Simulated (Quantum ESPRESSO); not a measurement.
## ZnSe (Stilleite): zone-centre phonons

Which modes does ZnSe (Stilleite) have at the zone centre?

Main program and level: Quantum ESPRESSO 7.5; DFT LDA, scalar-relativistic, plane waves, GBRV ultrasoft pseudopotentials.

**Measured values to reproduce.**

“Phonon-based partition of (ZnSe-like) semiconductor mixed crystals on approach to their pressure-induced structural transition” (2020, arxiv:2008.07187) quotes from earlier work for ZnSe, zincblende (pure ZnSe, earlier work): Raman mode (TO) about 207 cm⁻¹ [Literature Raman frequency quoted as a normalising parameter in the cross-section model].

This is a report of a sequence of runs, with most program output left out.

**1. The starting structure**

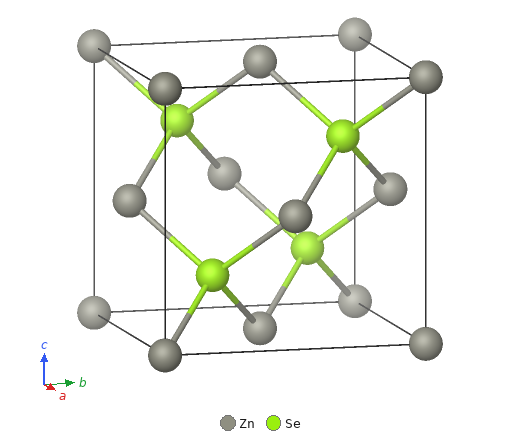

The starting structure, seen slightly off an axis (zinc grey, selenium green). This picture shows the conventional cell, with its axes. Bonds to atoms that aren't drawn are left out. Some periodic images of atoms are drawn too.

**2. A probe with smearing**

A cheap run with smearing and empty bands tells whether the crystal has a gap, which decides between fixed occupations and smearing later on.

Contents of probe.in:

```
 &control
    calculation='scf',
    prefix='x',
    outdir='./tmp',
    pseudo_dir='./pseudo',
    tprnfor=.true.,
    tstress=.true.,
    verbosity='high',
 /
 &system
    ibrav=0,
    nat=2,
    ntyp=2,
    ecutwfc=45.0,
    ecutrho=270.0,
    occupations='smearing',
    smearing='gaussian',
    degauss=0.01,
 /
 &electrons
    conv_thr=1.0d-07,
    mixing_beta=0.7,
    electron_maxstep=100,
 /
ATOMIC_SPECIES
 Zn     65.3800  Zn.upf
 Se     78.9710  Se.upf
CELL_PARAMETERS angstrom
     0.000000000    2.833800000    2.833800000
     2.833800000    0.000000000    2.833800000
     2.833800000    2.833800000    0.000000000
ATOMIC_POSITIONS crystal
 Zn     0.000000000   0.000000000   0.000000000
 Se     0.250000000   0.250000000   0.250000000
K_POINTS automatic
 6 6 6 0 0 0
```

Command:

```console
> OMP_NUM_THREADS=1 mpirun -n 4 pw.x -nk 4 -in probe.in > probe.out
```

Elapsed: 6.9 s, on 4 MPI ranks of AMD EPYC (Zen 3), shared host; 26 s of CPU time.

Numbers from this step:

```yaml
volume_per_atom: 22.76 Å³
pressure: -3.390 GPa
gap_on_the_k_mesh: 1.021 eV
```

A gap of 1.0 eV opens on this mesh, so the crystal is taken as an insulator; the start stands at -3.4 GPa.

**3. Relaxation**

The relaxation runs at a cutoff a fifth above that of the response, since stress converges more slowly with the basis than frequencies do. Forces and stress are brought to rest with tight thresholds.

Contents of relax.in:

```
 &control
    calculation='vc-relax',
    prefix='x',
    outdir='./tmp',
    pseudo_dir='./pseudo',
    tprnfor=.true.,
    tstress=.true.,
    forc_conv_thr=2.0d-05,
    etot_conv_thr=1.0d-07,
    nstep=40,
 /
 &system
    ibrav=0,
    nat=2,
    ntyp=2,
    ecutwfc=54,
    ecutrho=324.0,
    occupations='fixed',
    nbnd=15,
 /
 &electrons
    conv_thr=1.0d-11,
    mixing_beta=0.7,
    electron_maxstep=100,
 /
 &ions
 /
 &cell
    press_conv_thr=0.2,
 /
ATOMIC_SPECIES
 Zn     65.3800  Zn.upf
 Se     78.9710  Se.upf
CELL_PARAMETERS angstrom
     0.000000000    2.833800000    2.833800000
     2.833800000    0.000000000    2.833800000
     2.833800000    2.833800000    0.000000000
ATOMIC_POSITIONS crystal
 Zn     0.000000000   0.000000000   0.000000000
 Se     0.250000000   0.250000000   0.250000000
K_POINTS automatic
 8 8 8 0 0 0
```

Command:

```console
> OMP_NUM_THREADS=1 mpirun -n 4 pw.x -nk 4 -in relax.in > relax.out
```

The job ended after 63 s (4 MPI ranks; 4.2 min of CPU time).

Step by step:

| step | energy less that of the first step (eV) | largest force (eV/Å) | pressure (GPa) | volume (Å³) |
| --- | --- | --- | --- | --- |
| 1 | 0.0000 | 0.0000 | -3.37 | 45.51 |
| 2 | -0.0138 | 0.0000 | -2.33 | 44.74 |
| 3 | -0.0245 | 0.0000 | -0.61 | 43.59 |
| 4 | -0.0252 | 0.0000 | 0.04 | 43.19 |
| 5 | -0.0252 | 0.0000 | 0.00 | 43.21 |
| 6 | -0.0252 | 0.0000 | 0.00 | 43.21 |
| 7 | -0.0240 | 0.0000 | -0.06 | 43.21 |

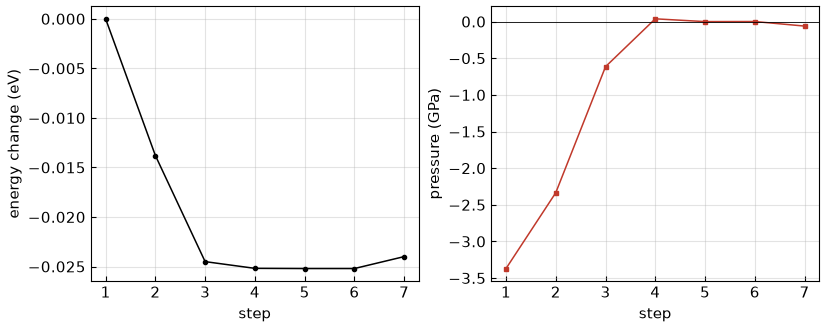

Energy and pressure along the relaxation.

| conventional cell, symmetrised | before | after | change |
| --- | --- | --- | --- |
| a (Å) | 5.668 | 5.570 | -1.7 % |
| b (Å) | 5.668 | 5.570 | -1.7 % |
| c (Å) | 5.668 | 5.570 | -1.7 % |
| volume (Å³/atom) | 22.76 | 21.61 | -5.1 % |

Final coordinates:

```
Zn Se
1.0
     0.00000    2.78522    2.78522
     2.78522    0.00000    2.78522
     2.78522    2.78522    0.00000
Zn Se
1 1
Cartesian
  0.0000 0.0000 0.0000
  1.3926 1.3926 1.3926
```

The last row of the table of steps is pw.x's closing run on a basis chosen anew for the final cell, so its energy can jump.

Read from the output:

```yaml
volume_per_atom: 21.61 Å³
pressure: -0.061 GPa
gap_on_the_k_mesh: 1.235 eV
```

The volume changes by -5.1 % from the cell with which this run began.

**4. Self-consistent run for the response**

The response is built on this ground state, so it is converged far tighter than an energy would need. With a gap, occupations are fixed, which also allows the response to an electric field.

Contents of scf.in:

```
 &control
    calculation='scf',
    prefix='x',
    outdir='./tmp',
    pseudo_dir='./pseudo',
    tprnfor=.true.,
    tstress=.true.,
 /
 &system
    ibrav=0,
    nat=2,
    ntyp=2,
    ecutwfc=45.0,
    ecutrho=270.0,
    occupations='fixed',
    nbnd=15,
 /
 &electrons
    conv_thr=1.0d-12,
    mixing_beta=0.7,
    electron_maxstep=100,
 /
ATOMIC_SPECIES
 Zn     65.3800  Zn.upf
 Se     78.9710  Se.upf
CELL_PARAMETERS angstrom
     0.000000000    2.785221774    2.785221774
     2.785221774    0.000000000    2.785221774
     2.785221774    2.785221774    0.000000000
ATOMIC_POSITIONS crystal
 Zn     0.000000000   0.000000000   0.000000000
 Se     0.250000000   0.250000000   0.250000000
K_POINTS automatic
 8 8 8 0 0 0
```

Command:

```console
> OMP_NUM_THREADS=1 mpirun -n 4 pw.x -nk 4 -in scf.in > scf.out
```

Wall time 13 s (4 MPI ranks).

Read from the output:

| Quantity | Value |
| --- | --- |
| pressure | -0.2320 GPa |

The cell stands at -0.23 GPa, close enough for stiff modes, while soft ones can move.

**5. Linear response at Γ**

At q = 0 one unit cell holds all displacements; symmetry groups them into irreducible representations that are solved one by one. The response to a field gives ε∞ and the Born charges, which polar modes need.

Contents of ph.in:

```
phonons
 &inputph
    prefix='x',
    outdir='./tmp',
    fildyn='g.dyn',
    tr2_ph=1.0d-18,
    epsil=.true.,
 /
0.000000000000 0.000000000000 0.000000000000
```

Command:

```console
> OMP_NUM_THREADS=1 mpirun -n 4 ph.x -nk 4 -in ph.in > ph.out
```

It took 3.2 min on 4 MPI ranks.

Read from the output:

| Item | Value |
| --- | --- |
| miss of the charge sum rule | 0.05561 e |
| largest acoustic frequency at the zone centre before the sum rule | -8.51 cm⁻¹ |
| highest optical zone-centre mode (no LO-TO term) | 218.2 cm⁻¹ |
| lowest optical zone-centre mode | 218.2 cm⁻¹ |
| mean high-frequency dielectric constant | 8.402 |
| largest Born charge in size (third of the trace) | 2.039 e |

Born charge (rows field, columns displacement), before the sum rule (e), principal values of the symmetric part by kind of site:

| atom | atoms with these values | low | middle | high | mean |
| --- | --- | --- | --- | --- | --- |
| Zn1 | 1 | 1.98 | 1.98 | 1.98 | 1.98 |
| Se2 | 1 | -2.04 | -2.04 | -2.04 | -2.04 |

In full for Zn1:

```
1.98 0.00 0.00
0.00 1.98 0.00
0.00 0.00 1.98
```

High-frequency dielectric tensor:

```
8.40 0.00 0.00
0.00 8.40 0.00
0.00 0.00 8.40
```

The acoustic modes at Γ come out as far as 8.5 cm⁻¹ from zero, where they should vanish, a small numerical error; the Born charges miss their sum rule by 0.056 e, too much: mesh or cutoff is short for the field response.

**6. Zone-centre analysis**

A rigid shift of the crystal must cost nothing, but grids and finite bases break this; the acoustic sum rule is imposed before the matrix is diagonalised again. With Born charges the intensities follow, and the static dielectric tensor.

Contents of dynmat.in:

```
 &input
    fildyn='g.dyn',
    asr='simple',
    fileig='dynmat.eig',
    lperm=.true.,
 /
```

Command:

```console
> dynmat.x -in dynmat.in > dynmat.out
```

Elapsed: 0.83 s, on 1 thread.

This step gave:

```yaml
highest_optical_zone_centre_mode_no_lo_to_term: 218.3 cm⁻¹
lowest_optical_zone_centre_mode: 218.3 cm⁻¹
mean_static_dielectric_constant: 11.10
```

Unit eigenvectors of the mass-weighted matrix after the sum rule; no LO-TO term. Modes at Γ, with each element's share of the kinetic energy:

| mode | frequency (cm⁻¹) | symmetry | Zn % | Se % |
| --- | --- | --- | --- | --- |
| 1 | 0.0 | acoustic | 45 | 55 |
| 2 | 0.0 | acoustic | 45 | 55 |
| 3 | 0.0 | acoustic | 45 | 55 |
| 4 | 218.3 | T2 | 55 | 45 |
| 5 | 218.3 | T2 | 55 | 45 |
| 6 | 218.3 | T2 | 55 | 45 |

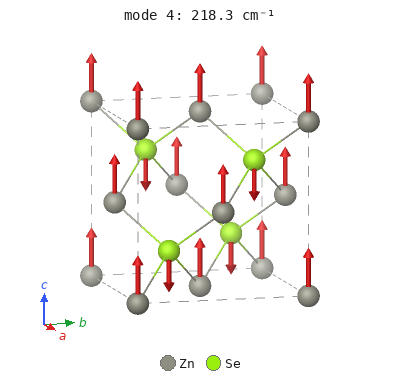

Displacement patterns of mode 4 at Γ; arrows are exaggerated. Bonds to atoms that aren't drawn are left out. Some periodic images of atoms are drawn too.

Degenerate modes summed, no LO-TO term. Lines of the infrared spectrum (strongest = 100):

| position (cm⁻¹) | lines merged | label | IR intensity, relative |
| --- | --- | --- | --- |
| 218 | 3 | T2 | 100 |

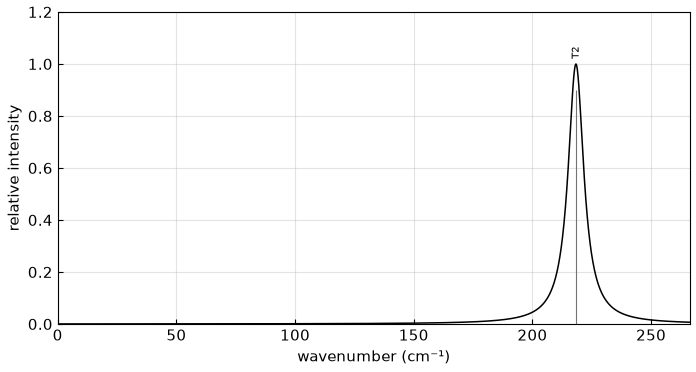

The infrared spectrum, broadened with Lorentzians of width 8 cm⁻¹; bars mark the lines.

Static dielectric tensor (ions relaxed, fixed cell):

```
11.10  0.00  0.00
 0.00 11.10  0.00
 0.00  0.00 11.10
```

The rule moves no optical mode by more than 0.2 cm⁻¹.

**7. The LO-TO splitting (1 0 0)**

A longitudinal polar mode sets up a macroscopic field that stiffens it; the term hangs on the direction from which q goes to zero.

Contents of dynmat.in:

```
 &input
    fildyn='g.dyn',
    asr='simple',
    fileig='dynmat.eig',
    q(1)=1.0,
    q(2)=0.0,
    q(3)=0.0,
 /
```

Command:

```console
> dynmat.x -in dynmat.in > dynmat.out
```

Run time: 0.84 s. Hardware: 1 thread.

This step gave:

| Quantity | Value |
| --- | --- |
| highest mode moved by the LO-TO term | 251.0 cm⁻¹ |

Zone-centre frequencies as printed; negative means imaginary. Modes:

| mode | frequency (cm⁻¹) |
| --- | --- |
| 1 | 0 |
| 2 | 0 |
| 3 | 0 |
| 4 | 218.3 |
| 5 | 218.3 |
| 6 | 251 |

The field moves one mode, from 218 to 251 cm⁻¹; the others stay.

**8. Summary of results**

```yaml
space_group_after_relaxation: F-43m
volume_per_atom: 21.6 Å³
gap_on_the_k_mesh: 1.23 eV
highest_optical_zone_centre_mode_no_lo_to_term: 218.3 cm⁻¹
highest_mode_moved_by_the_lo_to_term_probably_not_converged_in_the_k_mesh: 251.0 cm⁻¹
mean_high_frequency_dielectric_constant_probably_not_converged_in_the_k_mesh: 8.40
largest_born_charge_in_size_third_of_the_trace_probably_not_converged_in_the_k_mesh: 2.04 e
mean_static_dielectric_constant_probably_not_converged_in_the_k_mesh: 11.1
imaginary_optical_modes_at_the_zone_centre_no_q_mesh_in_this_session: none
```

What this shows: At the LDA level the optical modes of ZnSe (Stilleite) at the zone centre (no LO-TO term) lie at 218 cm⁻¹. Along the directions run, the highest mode that the macroscopic field moves lies at 251 cm⁻¹. Lattice motion raises the mean dielectric constant from 8.402 to 11.10. The Born charges miss their sum rule by 0.056 e, a sign that the k mesh or the cutoff is short for the field response. ε∞, the Born charges and what follows from them are probably not converged in the k mesh. The Lyddane-Sachs-Teller relation holds: (ωLO/ωTO)² is 1.32 and ε₀/ε∞ is 1.32. Left out of this account: PBE with GBRV ultrasoft, since it is gradient-corrected and no frozen-mode check or second program bears its response out; PBEsol with GBRV ultrasoft, since it is gradient-corrected and no frozen-mode check or second program bears its response out. What is said of the levels holds for those shown. These are harmonic frequencies at zero temperature: anharmonic shifts and linewidths and thermal expansion are left out.

Computed beside measured:

```
             quantity  measured  LDA GBRV ultrasoft, Quantum ESPRESSO
Raman mode, TO (cm⁻¹)       207                          218 (+5.5 %)
```

Measured values from arxiv:2008.07187 (2020).

How well it matches: The Raman mode is off by +5.5 %: fair agreement. The grades are ours: good and fair within 3 and 7 % for the Raman mode. Zero-point motion and thermal expansion are not in the computed Raman mode. Limits of convergence are named above.

[Host names and launcher messages were left out of these logs when they were recorded.]

[Logs are printed without paths, hosts, clocks, repeated set-up lines and the standing remarks that a program may print on its own settings, such as how far it seeks lower states.]

[Hosts, paths, dates, database ids (printed as entryN), source tags and the programs' standing remarks are cut or masked in the printed files.]
